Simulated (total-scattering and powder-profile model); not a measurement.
# BaBrF on a powder diffractometer, simulated

BaBrF (space group P4/nmm, No. 129), with a = 4.508 Å and c = 7.441 Å. The scan is simulated, not measured: kinematic lines for Cu Kα₁ and Kα₂ radiation, an instrument's peak width, crystallites of 60 nm and a microstrain of 0.02 %, a background and counting noise; each point is the mean of nine steps.

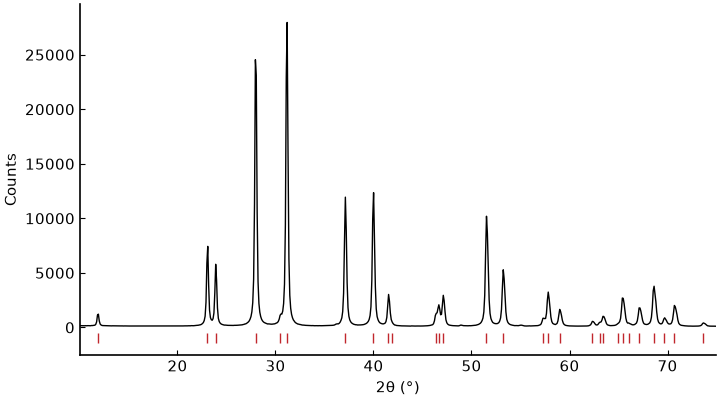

The ticks mark the lines that reach 0.4 % of the strongest. Of the 21 that reach 3 % of the strongest, 20 form maxima of their own and one merges with a neighbour. The highest peak, at 31.16°, is (102) with d = 2.869 Å. Kα₂ sets a second peak of half the height beside each line, 0.20° higher for (312) at 70.7°, where a line is 0.25° wide, so that the two merge.
